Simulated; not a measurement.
# C₂H₄FNS: a spread of methods and bases, part 2 of 2

Gaussian basis; the settings change from run to run. The steps go on from the part before.

### Step 7. BLYP/cc-pVTZ-DK

This run has a grid of angular degree 11.

Input file in.yaml:

```yaml
crystal:
  periodic: [false, false, false]
  atoms:
    - {symbol: N, position_ang: [0.864131, 0.027184, 1.189174]}
    - {symbol: C, position_ang: [0.761412, -0.145366, -0.170574]}
    - {symbol: C, position_ang: [-0.352578, -0.019731, -0.895426]}
    - {symbol: F, position_ang: [-0.314890, -0.350796, -2.206847]}
    - {symbol: S, position_ang: [-1.857565, 0.611998, -0.300055]}
    - {symbol: H, position_ang: [1.750942, 0.374988, 1.514308]}
    - {symbol: H, position_ang: [0.072453, 0.489309, 1.613015]}
    - {symbol: H, position_ang: [1.661268, -0.477975, -0.678057]}
    - {symbol: H, position_ang: [-2.496771, -0.556012, -0.082537]}
basis:
  gaussian: {orbitals: cc-pVTZ-DK, final_grid: {core_spheres: 5, valence_spheres: 4, degree: 11}}
hamiltonian: {xc: {name: BLYP}}
output: {forces: true}
```

The run is started by

```console
$ dft run in.yaml --threads 2 --pin off --events-out ev --progress --plain --max-ram 4352MiB
```

The program printed, shortened:

```text
Functional definition: BLYP
  name "BLYP"
  cite "Becke, Phys. Rev. A 38, 3098 (1988) doi:10.1103/PhysRevA.38.3098"
  cite "Lee, Yang & Parr, Phys. Rev. B 37, 785 (1988) doi:10.1103/PhysRevB.37.785"
[...]
1164 factors; their error is unknown
[...]
mean field -17215.68459100 eV, -632.6647395092 hartree, gradient 7.0e-5 eV, S^2 0.000000; 0 other end points of the search recorded, 0 dependent functions left out
[...]
reference -17215.68482168 eV, -632.6647479864 hartree; 24, 24 occupied and 186, 186 virtual orbitals, 1164 factors
Total energy: -17215.68482168 eV, -632.6647479864 hartree
Relativity: scalar
Atom 0 at     0.864131     0.027184     1.189174 Å, force     0.151619    -0.233382     0.269159 eV/Å
Atom 1 at     0.761412    -0.145366    -0.170574 Å, force     0.298866    -0.060624    -0.011651 eV/Å
Atom 2 at    -0.352578    -0.019731    -0.895426 Å, force     0.017778     0.055337     0.189133 eV/Å
Atom 3 at    -0.314890    -0.350796    -2.206847 Å, force     0.030591    -0.306546    -1.061178 eV/Å
Atom 4 at    -1.857565     0.611998    -0.300055 Å, force    -0.638763     0.607494     0.247271 eV/Å
Atom 5 at     1.750942     0.374988     1.514308 Å, force     0.328172     0.117686     0.179492 eV/Å
Atom 6 at     0.072453     0.489309     1.613015 Å, force    -0.234564     0.172798     0.200505 eV/Å
Atom 7 at     1.661268    -0.477975    -0.678057 Å, force     0.212682    -0.058263    -0.040109 eV/Å
Atom 8 at    -2.496771    -0.556012    -0.082537 Å, force    -0.166380    -0.294499     0.027380 eV/Å
Dipole moment:     0.277612     0.050677     0.448524 e Å
```

It took 2.3 s on 2 threads of Arm Neoverse V1, shared host.

Largest force 1.105 eV/Å, dipole 2.55 D.

### Step 8. RPA/STO-3G

This run has atoms shaken by 0.08 Å, correlated electrons set to all, high accuracy.

Input file in.yaml:

```yaml
crystal:
  periodic: [false, false, false]
  atoms:
    - {symbol: N, position_ang: [1.010436, -0.009915, 1.205906]}
    - {symbol: C, position_ang: [0.753478, -0.231009, -0.106775]}
    - {symbol: C, position_ang: [-0.463462, 0.110707, -1.008121]}
    - {symbol: F, position_ang: [-0.280297, -0.524725, -2.232141]}
    - {symbol: S, position_ang: [-1.885725, 0.631368, -0.325312]}
    - {symbol: H, position_ang: [1.738407, 0.395602, 1.423680]}
    - {symbol: H, position_ang: [0.053124, 0.486737, 1.727697]}
    - {symbol: H, position_ang: [1.708481, -0.441949, -0.660950]}
    - {symbol: H, position_ang: [-2.506732, -0.646487, -0.103984]}
basis:
  gaussian: {orbitals: STO-3G}
hamiltonian: {xc: {name: PBE0}}
correlation: {method: rpa, electrons: all}
accuracy: high
```

Launched as before.

The program printed:

```text
Functional definition: PBE0
  name "PBE0"
  cite "Adamo & Barone, J. Chem. Phys. 110, 6158 (1999) doi:10.1063/1.478522"
  cite "Perdew, Burke & Ernzerhof, Phys. Rev. Lett. 77, 3865 (1996) doi:10.1103/PhysRevLett.77.3865"
  parent pbe
  parameter a = 0.25
  parameter kappa = 0.804
  parameter beta = 0.06672455060314922
  exchange = (1 - a)*pbe_x(kappa = kappa, mu = beta*pi^2/3) + a*exact_x
  correlation = pbe_c(beta = beta)
676 factors; integrals over basis functions are off by at most 3.1e-8 eV
mean field evaluation 1: about -16961.5115 eV, gradient 1.6e1 eV
mean field evaluation 2: about -16961.4756 eV, gradient 1.6e1 eV
mean field evaluation 4: about -16962.2450 eV, gradient 6.1e0 eV
mean field evaluation 8: about -16962.3818 eV, gradient 9.3e-2 eV
mean field evaluation 16: about -16962.3819 eV, gradient 1.0e-6 eV
mean field -16962.38186348 eV, -623.3560359674 hartree, gradient 8.3e-9 eV, S^2 0.000000; 0 other end points of the search recorded, 0 dependent functions left out
reference -16921.80049487 eV, -621.8646981780 hartree; 24, 24 occupied and 9, 9 virtual orbitals, 676 factors
Total energy: -16932.35898927 eV, -622.2527156904 hartree
```

Wall time 2.4 s (2 threads of Arm Neoverse V1, shared host).

### Step 9. revPBE0/def2-TZVPP

This run has density fitting with def2-universal-jkfit, a point charge of 2.00 e beside it, D4 dispersion, the search for lower states set to full.

Input file in.yaml:

```yaml
crystal:
  periodic: [false, false, false]
  atoms:
    - {symbol: N, position_ang: [0.864131, 0.027184, 1.189174]}
    - {symbol: C, position_ang: [0.761412, -0.145366, -0.170574]}
    - {symbol: C, position_ang: [-0.352578, -0.019731, -0.895426]}
    - {symbol: F, position_ang: [-0.314890, -0.350796, -2.206847]}
    - {symbol: S, position_ang: [-1.857565, 0.611998, -0.300055]}
    - {symbol: H, position_ang: [1.750942, 0.374988, 1.514308]}
    - {symbol: H, position_ang: [0.072453, 0.489309, 1.613015]}
    - {symbol: H, position_ang: [1.661268, -0.477975, -0.678057]}
    - {symbol: H, position_ang: [-2.496771, -0.556012, -0.082537]}
basis:
  gaussian: {orbitals: def2-TZVPP, fitting: {mean_field: def2-universal-jkfit}, point_charges: [{charge: 2.00, position_ang: [5.859, 0.788, -0.301]}]}
hamiltonian: {xc: {name: revPBE0}, dispersion: d4}
scf: {lower_state_search: full}
output: {forces: true}
```

The command is unchanged.

The program printed, shortened:

```text
Functional definition: revPBE0
  name "revPBE0"
  cite "Zhang & Yang, Phys. Rev. Lett. 80, 890 (1998) doi:10.1103/PhysRevLett.80.890"
  cite "Adamo & Barone, J. Chem. Phys. 110, 6158 (1999) doi:10.1063/1.478522"
  cite "Perdew, Burke & Ernzerhof, Phys. Rev. Lett. 77, 3865 (1996) doi:10.1103/PhysRevLett.77.3865"
[...]
504 factors; integrals over basis functions are off by at most 1.6e0 eV
[...]
mean field -17178.72571794 eV, -631.3065259758 hartree, gradient 4.7e-5 eV, S^2 0.000000; 0 other end points of the search recorded, 0 dependent functions left out
[...]
reference -17178.72574992 eV, -631.3065271511 hartree; 24, 24 occupied and 198, 198 virtual orbitals, 504 factors
Total energy: -17179.16437334 eV, -631.3226462644 hartree
Atom 0 at     0.864131     0.027184     1.189174 Å, force     0.210334    -0.069606     0.474332 eV/Å
Atom 1 at     0.761412    -0.145366    -0.170574 Å, force    -0.046804     0.125315    -0.446222 eV/Å
Atom 2 at    -0.352578    -0.019731    -0.895426 Å, force    -0.104605    -0.090210    -0.280674 eV/Å
Atom 3 at    -0.314890    -0.350796    -2.206847 Å, force     0.148376    -0.006219     0.120603 eV/Å
Atom 4 at    -1.857565     0.611998    -0.300055 Å, force    -0.084660     0.097691     0.148060 eV/Å
Atom 5 at     1.750942     0.374988     1.514308 Å, force    -0.216337     0.110683     0.133539 eV/Å
Atom 6 at     0.072453     0.489309     1.613015 Å, force    -0.012236    -0.001363     0.065298 eV/Å
Atom 7 at     1.661268    -0.477975    -0.678057 Å, force     0.042670    -0.154513    -0.095130 eV/Å
Atom 8 at    -2.496771    -0.556012    -0.082537 Å, force     0.070665    -0.000303    -0.052085 eV/Å
Dipole moment:    -0.245381     0.043529     0.412506 e Å
```

Run time: 4.3 s. Hardware: 2 threads of Arm Neoverse V1, shared host; peak memory 0.29 GiB.

Largest force 0.524 eV/Å, dipole 2.31 D.

### Step 10. rPW86-PBE/ANO-RCC-VTZP

This run has D3(BJ) dispersion, high accuracy.

in.yaml, as its differences from that of step 9:

```diff
@@ -13,5 +13,4 @@
 basis:
-  gaussian: {orbitals: def2-TZVPP, fitting: {mean_field: def2-universal-jkfit}, point_charges: [{charge: 2.00, position_ang: [5.859, 0.788, -0.301]}]}
-hamiltonian: {xc: {name: revPBE0}, dispersion: d4}
-scf: {lower_state_search: full}
-output: {forces: true}
+  gaussian: {orbitals: ANO-RCC-VTZP}
+hamiltonian: {xc: {name: rPW86-PBE}, dispersion: d3bj}
+accuracy: high
```

Launched as before.

The program printed:

```text
Functional definition: rPW86-PBE
  name "rPW86-PBE"
  cite "Murray, Lee & Langreth, J. Chem. Theory Comput. 5, 2754 (2009) doi:10.1021/ct900365q"
  cite "Perdew, Burke & Ernzerhof, Phys. Rev. Lett. 77, 3865 (1996) doi:10.1103/PhysRevLett.77.3865"
  parent pbe
  exchange = rpw86_x
  correlation = pbe_c
4040 factors; integrals over basis functions are off by at most 3.4e-9 eV
mean field evaluation 1: about -17228.1918 eV, gradient 7.6e1 eV
mean field evaluation 2: about -17155.5300 eV, gradient 1.5e2 eV
mean field evaluation 4: about -17239.2008 eV, gradient 2.0e1 eV
mean field evaluation 8: about -17240.0967 eV, gradient 3.2e-1 eV
mean field evaluation 16: about -17240.1016 eV, gradient 2.5e-4 eV
mean field -17240.10160914 eV, -633.5620483751 hartree, gradient 5.1e-8 eV, S^2 0.000000; 0 other end points of the search recorded, 0 dependent functions left out
reference -17240.10162819 eV, -633.5620490754 hartree; 24, 24 occupied and 186, 186 virtual orbitals, 4040 factors
Total energy: -17240.29395058 eV, -633.5691167930 hartree
Relativity: scalar
```

It took 2.2 min on 2 threads of Arm Neoverse V1, shared host; peak memory 1.4 GiB.

### Step 11. The runs in one table

```
                 level  charge  multiplicity               geometry  functions  energy (eV)     time
     PBEsol/def2-TZVPP       0             1                 shaken        222   -17132.162    3.1 s
       RPA/def2-mTZVPP       0             3   shaken, point charge        133   -17155.767     22 s
        revPBE/cc-pVTZ      -1             2                relaxed        210   -17178.421     19 s
    B97M-V/aug-cc-pVTZ       0             1                relaxed        326   -17179.645     29 s
    SVWN5/x2c-TZVPPall       1             2                 scaled        222   -17122.234     21 s
       BLYP/cc-pVTZ-DK       0             1                relaxed        210   -17215.685    2.3 s
            RPA/STO-3G       0             1                 shaken         33   -16932.359    2.4 s
    revPBE0/def2-TZVPP       0             1  relaxed, point charge        222   -17179.164    4.3 s
rPW86-PBE/ANO-RCC-VTZP       0             1                relaxed        210   -17240.294  2.2 min
```

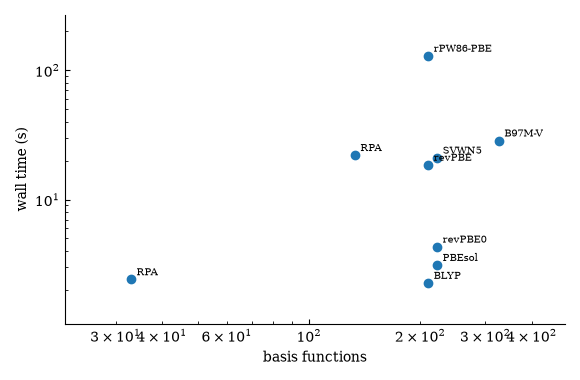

Wall time against the number of basis functions (shared host).

### Step 12. Outcome

This closing draws on all 2 parts.

| quantity | value |
| --- | --- |
| runs | 9 |
| quickest | BLYP/cc-pVTZ-DK, 2.3 s |
| slowest | rPW86-PBE/ANO-RCC-VTZP, 2.2 min |
| spread of total energies, same state and geometry | 60.6 eV |

**Reading.** Run time spans a factor of 57, from BLYP/cc-pVTZ-DK to rPW86-PBE/ANO-RCC-VTZP. The jobs differ in tasks and options as well as level. Total energies at one charge and spin differ by 61 eV between levels, so only differences within one level mean anything. Some of these runs are scalar-relativistic and others not, which shifts the totals of all-electron atoms past neon by eV; core potentials, where a basis has them, take the core out of the total altogether. At the PBE0-D4/def2-TZVP geometry and in the same state, runs without warnings or point charges leave forces up to 1.10 eV/Å (BLYP/cc-pVTZ-DK).
